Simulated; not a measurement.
# Ti2O: energy over the lattice constants a and c, part 3 of 3

A grid of calculations on Ti₂O (P-3m1, No. 164; 3 atoms in the cell), to see where the energy is lowest and how it rises around there.

DFT PBE+U, scalar-relativistic, plane waves, PAW. Earlier steps stand in the parts before.

## (9) The run at (2.784 Å, 4.724 Å)

Input file input.yaml:

```yaml
crystal:
  lattice:
    - [2.7843, 0.0, 0.0]
    - [-1.39215, 2.4112745318, 0.0]
    - [0.0, 0.0, 4.7245]
  atoms:
    - { symbol: Ti, position: [0.6666666667, 0.3333333333, 0.2688408498] }
    - { symbol: Ti, position: [0.3333333333, 0.6666666667, 0.7311591502] }
    - { symbol: O, position: [0.0, 0.0, 0.0] }
basis:
  ecutwfc: 520.0
kpoints:
  mp_grid: { grid: [15, 15, 8] }
hamiltonian:
  xc: pbe
  pseudopotentials: { kind: paw, paw: { folder: soft_1 } }
  hubbard: { sites: [{ species: Ti, l: d, u_eff: 4.0 }] }
scf:
  occupations: { method: gaussian, width: 0.15 }
output:
  forces: true
  stress: true
  eigenvalues: true
```

Run with:

```bash
$ dft run input.yaml --threads 2 --pin off --max-ram 4096MiB --backend cpu --events-out ev --progress --plain --runs-dir out
```

Output, cut to the lines that bear on the results:

```text
[...]
SCF converged after 10 iterations
Free energy (F): -5560.897796 eV
[...]
E sigma→0 (E₀):  -5560.890992 eV
Entropy (-TS):   -0.013607 eV (-4.536 meV/atom)
Fermi energy:    18.328028 eV
[...]
--- Forces (eV/Å), atoms counted from 1 ---
  atom   1  Ti     0.00000000     0.00000000     0.71071561
  atom   2  Ti    -0.00000000    -0.00000000    -0.71071561
  atom   3  O     -0.00000000     0.00000000     0.00000000
[...]
       48.418469       0.000000       0.000000
        0.000000      48.418469       0.000000
        0.000000       0.000000      36.970594
  P = ⅓ Tr σ = 44.6025 GPa (446.025 kbar)
--- Band table (eV; the first three rows and the last of 192) ---
  k-point 0: bands = ["-39.4688", "-39.2668", "-16.3465", "-15.2769", "-15.2747", "-15.2747", "-15.1768", "-15.1768", "-3.7268", "9.6853", "11.7763", "11.7763", "14.0601", "17.8661", "18.1463", "18.9974", "18.9974", "19.7043", "19.7043"]
[...]
Occupation matrices written to <dir>
```

Run time: 14 s. Hardware: 2 threads of Arm Neoverse N1, shared host; peak memory 0.52 GiB.

On the map this point reads 256 meV/atom.

## (10) Point (3.134 Å, 4.643 Å)

input.yaml, as its differences from that of step 9:

```diff
@@ -2,5 +2,5 @@
   lattice:
-    - [2.7843, 0.0, 0.0]
-    - [-1.39215, 2.4112745318, 0.0]
-    - [0.0, 0.0, 4.7245]
+    - [3.1335, 0.0, 0.0]
+    - [-1.56675, 2.7136906028, 0.0]
+    - [0.0, 0.0, 4.6431]
   atoms:
```

Run with:

```bash
$ dft run input.yaml --threads 2 --pin off --max-ram 4096MiB --backend cpu --events-out ev --progress --plain --runs-dir out
```

Output, cut to the lines that bear on the results:

```text
[...]
SCF converged after 11 iterations
Free energy (F): -5561.468543 eV
[...]
E sigma→0 (E₀):  -5561.462609 eV
Entropy (-TS):   -0.011868 eV (-3.956 meV/atom)
Fermi energy:    14.534390 eV
[...]
--- Forces (eV/Å), atoms counted from 1 ---
  atom   1  Ti     0.00000000    -0.00000000    -0.70141620
  atom   2  Ti     0.00000000     0.00000000     0.70141620
  atom   3  O     -0.00000000    -0.00000000     0.00000000
[...]
      -12.560993       0.000000       0.000000
        0.000000     -12.560993      -0.000000
        0.000000      -0.000000       8.600660
  P = ⅓ Tr σ = -5.5071 GPa (-55.071 kbar)
--- Band table (eV; the first three rows and the last of 192) ---
  k-point 0: bands = ["-43.8009", "-43.6761", "-20.2507", "-19.9318", "-19.9318", "-19.8279", "-19.8279", "-19.6380", "-6.3978", "7.1360", "8.4494", "8.4494", "10.2444", "14.0946", "14.7073", "14.9708", "14.9708", "15.5320", "15.5320"]
[...]
Occupation matrices written to <dir>
```

Run time: 18 s. Hardware: 2 threads of Arm Neoverse N1, shared host; peak memory 0.57 GiB.

On the map this point reads 66 meV/atom.

## (11) Grid point (3.134 Å, 5.132 Å)

input.yaml, as its differences from that of step 10:

```diff
@@ -4,3 +4,3 @@
     - [-1.56675, 2.7136906028, 0.0]
-    - [0.0, 0.0, 4.6431]
+    - [0.0, 0.0, 5.1318]
   atoms:
```

Run with:

```bash
$ dft run input.yaml --threads 2 --pin off --max-ram 4096MiB --backend cpu --events-out ev --progress --plain --runs-dir out
```

Output, cut to the lines that bear on the results:

```text
[...]
SCF converged after 11 iterations
Free energy (F): -5561.317956 eV
[...]
E sigma→0 (E₀):  -5561.308086 eV
Entropy (-TS):   -0.019740 eV (-6.580 meV/atom)
Fermi energy:    12.869176 eV
[...]
--- Forces (eV/Å), atoms counted from 1 ---
  atom   1  Ti    -0.00000000    -0.00000000    -0.22643792
  atom   2  Ti     0.00000000     0.00000000     0.22643792
  atom   3  O     -0.00000000    -0.00000000     0.00000000
[...]
      -17.079419       0.000000      -0.000000
        0.000000     -17.079419      -0.000000
       -0.000000      -0.000000     -17.508987
  P = ⅓ Tr σ = -17.2226 GPa (-172.226 kbar)
--- Band table (eV; the first three rows and the last of 192) ---
  k-point 0: bands = ["-45.5772", "-45.5178", "-21.8953", "-21.6858", "-21.6858", "-21.6396", "-21.6396", "-21.5358", "-7.4815", "5.9143", "7.6649", "7.6649", "8.4522", "12.3162", "12.6565", "13.3877", "13.3877", "13.8063", "13.8063"]
[...]
Occupation matrices written to <dir>
```

Wall time 18 s (2 threads of Arm Neoverse N1, shared host); peak memory 0.6 GiB.

That is 116 meV/atom from the zero.

## (12) Point (2.994 Å, 4.969 Å)

input.yaml, as its differences from that of step 11:

```diff
@@ -2,5 +2,5 @@
   lattice:
-    - [3.1335, 0.0, 0.0]
-    - [-1.56675, 2.7136906028, 0.0]
-    - [0.0, 0.0, 5.1318]
+    - [2.9938187652, 0.0, 0.0]
+    - [-1.4969093826, 2.592723105, 0.0]
+    - [0.0, 0.0, 4.9689]
   atoms:
@@ -23 +23,5 @@
   eigenvalues: true
+  write_density: true
+  write_potential: true
+  elf: true
+  volumetric_format: npy
```

Run with:

```bash
$ dft run input.yaml --threads 2 --pin off --max-ram 4096MiB --backend cpu --events-out ev --progress --plain --runs-dir out
```

Output:

```text
[... 38 lines left out ...]
SCF 1 converged in 11 iterations: F = -5561.656261 eV  dr2 = 7.58e-9
SCF converged after 11 iterations
Free energy (F): -5561.656261 eV
Harris-Foulkes:  -5561.656261 eV  (|F-HF|=3.87e-9)
Internal energy: -5561.639550 eV  (E = F + TS)
E sigma→0 (E₀):  -5561.647905 eV
Entropy (-TS):   -0.016711 eV (-5.570 meV/atom)
Fermi energy:    14.843620 eV
--- Per-component energies (eV) ---
  E_band       = -291.203940
  E_kinetic    = 727.110024
  E_local      = -1938.132405  (includes V_loc(G=0)·N_el)
  E_nonlocal   = 171.539522
  E_hartree    = 756.976971
  E_xc         = -304.359693
  E_vxc        = -382.968722  (∫ρ·V_xc dr)
  E_hubbard    = 7.881013  (on-site DFT+U / exact-exchange correction)
  E_vhub       = 4.692335  (the Hubbard potential's part of the band-sum identity)
  E_paw        = -2245.025973  (= ΣΔE_a)
  E_vpaw       = -387.398225  (= ΣTr[D̂ρ^β])
  E_aug_tail   = 0.000163  (compensation charges beyond the density's cutoff)
  E_ewald      = -2737.629172
  E_smearing   = -0.016711  (= −TS)
  E_closure    = 0.000000  (closes the sum)
  Σ components = -5561.656261   (vs F -5561.656261, Δ=0.00e0)
--- Forces (eV/Å), atoms counted from 1 ---
  atom   1  Ti    -0.00000000    -0.00000000     0.03327358
  atom   2  Ti    -0.00000000     0.00000000    -0.03327358
  atom   3  O     -0.00000000     0.00000000     0.00000000
  max |Σ_I F_I| component: 9.25e-18 eV/Å
--- Stress (GPa, compression-positive) ---
       -1.449447       0.000000       0.000000
        0.000000      -1.449447      -0.000000
       -0.000000      -0.000000      -4.963818
  P = ⅓ Tr σ = -2.6209 GPa (-26.209 kbar)
--- Band table (eV; the first three rows and the last of 192) ---
  k-point 0: bands = ["-43.3777", "-43.2803", "-19.8769", "-19.3987", "-19.3987", "-19.3358", "-19.3358", "-19.3256", "-6.2356", "7.2034", "9.0800", "9.0800", "10.3894", "14.3292", "14.6835", "15.3899", "15.3899", "15.9070", "15.9070"]
  k-point 1: bands = ["-43.3750", "-43.2836", "-19.8573", "-19.3973", "-19.3973", "-19.3468", "-19.3372", "-19.3372", "-6.2297", "7.1134", "9.0731", "9.0731", "10.5984", "14.0832", "14.9121", "15.3477", "15.3477", "15.9504", "15.9504"]
  k-point 2: bands = ["-43.3675", "-43.2926", "-19.8016", "-19.4064", "-19.3935", "-19.3935", "-19.3409", "-19.3409", "-6.2156", "6.9222", "9.0565", "9.0565", "11.1315", "13.6964", "15.2199", "15.2420", "15.2420", "16.1349", "16.1349"]
  k-point 191: bands = ["-43.2620", "-43.2620", "-19.7286", "-19.7286", "-19.6767", "-19.6509", "-19.4081", "-19.4081", "-5.6214", "7.4001", "7.4001", "8.0429", "13.8757", "14.0282", "14.0282", "15.9459", "15.9459", "16.2075", "17.3345"]
Occupation matrices written to <dir>
```

It took 18 s on 2 threads of Arm Neoverse N1, shared host; peak memory 0.56 GiB.

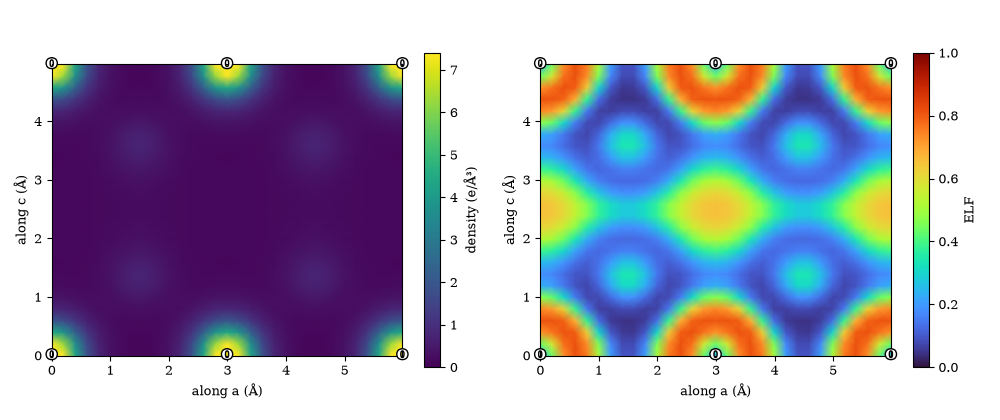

Density (left) and ELF (right) in a lattice plane of the grid's cell (edges 2.99 and 4.97 Å, at 0.000 of the third edge), which holds O. Only atoms in the plane are labelled; the density scale stops at 7.40 e/Å³. Both are smooth fields of the valence electrons: close to the nuclei they are not physical.

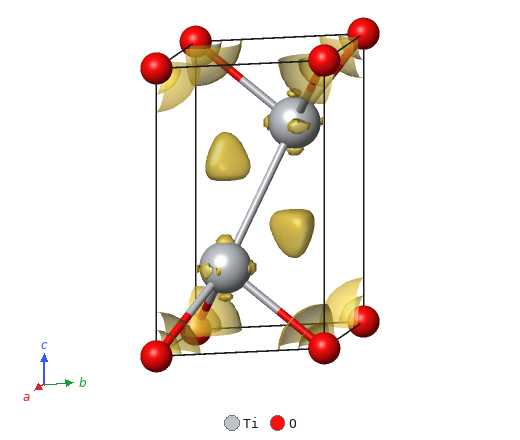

Surface of ELF = 0.76, drawn in one cell.

Outside the cores ELF peaks at 0.86 between the atoms, 1.8 Å from Ti; 0.82 in the shell around O, 0.6 Å from O.

Energy on the map's scale: 3.3 meV/atom.

## (13) Grid point (3.134 Å, 4.724 Å)

input.yaml, as its differences from that of step 12:

```diff
@@ -2,5 +2,5 @@
   lattice:
-    - [2.9938187652, 0.0, 0.0]
-    - [-1.4969093826, 2.592723105, 0.0]
-    - [0.0, 0.0, 4.9689]
+    - [3.1335, 0.0, 0.0]
+    - [-1.56675, 2.7136906028, 0.0]
+    - [0.0, 0.0, 4.7245]
   atoms:
@@ -23,5 +23 @@
   eigenvalues: true
-  write_density: true
-  write_potential: true
-  elf: true
-  volumetric_format: npy
```

Run with:

```bash
$ dft run input.yaml --threads 2 --pin off --max-ram 4096MiB --backend cpu --events-out ev --progress --plain --runs-dir out
```

Output, cut to the lines that bear on the results:

```text
[...]
SCF converged after 11 iterations
Free energy (F): -5561.493624 eV
[...]
E sigma→0 (E₀):  -5561.487302 eV
Entropy (-TS):   -0.012644 eV (-4.215 meV/atom)
Fermi energy:    14.248000 eV
[...]
--- Forces (eV/Å), atoms counted from 1 ---
  atom   1  Ti     0.00000000    -0.00000000    -0.56378660
  atom   2  Ti     0.00000000     0.00000000     0.56378660
  atom   3  O     -0.00000000     0.00000000     0.00000000
[...]
      -13.666686       0.000000       0.000000
        0.000000     -13.666686      -0.000000
        0.000000      -0.000000       3.090492
  P = ⅓ Tr σ = -8.0810 GPa (-80.810 kbar)
--- Band table (eV; the first three rows and the last of 192) ---
  k-point 0: bands = ["-44.1177", "-44.0072", "-20.5426", "-20.2438", "-20.2438", "-20.1529", "-20.1529", "-19.9801", "-6.6059", "6.9120", "8.2954", "8.2954", "9.9198", "13.7909", "14.3400", "14.7051", "14.7051", "15.2257", "15.2257"]
[...]
Occupation matrices written to <dir>
```

Run time: 17 s. Hardware: 2 threads of Arm Neoverse N1, shared host; peak memory 0.58 GiB.

On the map this point reads 58 meV/atom.

## (14) The map

49 points were computed. Energies in meV/atom, from the relaxed crystal:

| lattice constant c (Å) ↓, lattice constant a (and b) (Å) → | 2.784 | 2.854 | 2.924 | 2.994 | 3.064 | 3.134 | 3.203 |
| --- | --- | --- | --- | --- | --- | --- | --- |
| 5.132 | 153 | 69 | 29 | 28 | 59 | 116 | 195 |
| 5.050 | 159 | 66 | 20 | 13 | 39 | 93 | 170 |
| 4.969 | 171 | 70 | 16 | 3 | 25 | 75 | 149 |
| 4.887 | 191 | 80 | 19 | 0 | 17 | 63 | 134 |
| 4.806 | 219 | 98 | 29 | 4 | 15 | 57 | 124 |
| 4.724 | 256 | 125 | 48 | 15 | 21 | 58 | 121 |
| 4.643 | 303 | 162 | 75 | 35 | 34 | 66 | 125 |

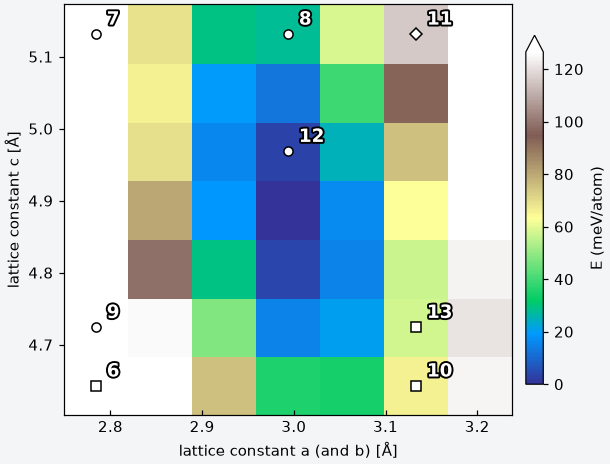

The map; numbers mark the steps of this session that print a point's run. Drawn: one coloured cell a grid point, one colour for all values above the top of the scale.

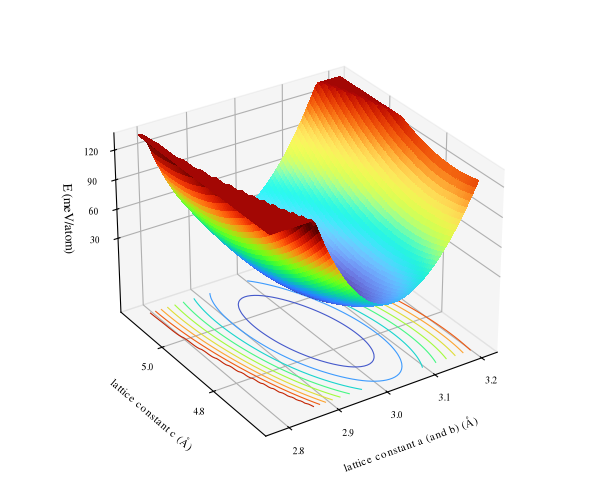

The same map in relief. In the figure: a relief with its contours projected below, the highest walls cut off.

The pressure (GPa) at each point:

| lattice constant c (Å) ↓, lattice constant a (and b) (Å) → | 2.784 | 2.854 | 2.924 | 2.994 | 3.064 | 3.134 | 3.203 |
| --- | --- | --- | --- | --- | --- | --- | --- |
| 5.132 | 21 | 9 | 0 | −7 | −13 | −17 | −20 |
| 5.050 | 25 | 13 | 3 | −5 | −11 | −16 | −19 |
| 4.969 | 29 | 16 | 6 | −3 | −9 | −14 | −18 |
| 4.887 | 34 | 20 | 9 | 0 | −7 | −12 | −17 |
| 4.806 | 39 | 24 | 12 | 3 | −5 | −10 | −15 |
| 4.724 | 45 | 29 | 16 | 6 | −2 | −8 | −13 |
| 4.643 | 51 | 34 | 21 | 10 | 1 | −6 | −11 |

## (15) Outcome

This closing draws on all 3 parts. Changes of volume or cell count from the first structure of part 1.

| quantity | value |
| --- | --- |
| relaxed cell | a = 2.994 Å, b = 2.994 Å, c = 4.887 Å, α = 90.00°, β = 90.00°, γ = 120.00° |
| space group (0.01 Å) | P-3m1 (No. 164) |
| volume | 12.65 Å³/atom |
| lowest point | (2.994 Å, 4.887 Å), 0 meV/atom |
| highest computed point | (2.784 Å, 4.643 Å), 303 meV/atom above the lowest |
| pressure (GPa) | −20 at (3.203 Å, 5.132 Å) to 51 at (2.784 Å, 4.643 Å); 0 at the lowest point |
| time for all points | 13 min on 2 threads, shared host |

In words: Relaxation raised the volume by 9.1 %. The lowest computed point is at (2.994 Å, 4.887 Å), which is the relaxed crystal itself. No other kind of well shows on this grid. The highest computed point, (2.784 Å, 4.643 Å), lies 303 meV/atom above the lowest. Round the minimum the valley is somewhat tilted: raising lattice constant a (and b) shifts the best value of lattice constant c downwards (coupling k₁₂/√(k₁₁k₂₂) about 0.4). The runs have no spin polarisation; a magnetic state may lie lower. Spin polarisation is off in the runs that give these values; a magnetic solution could lie lower.
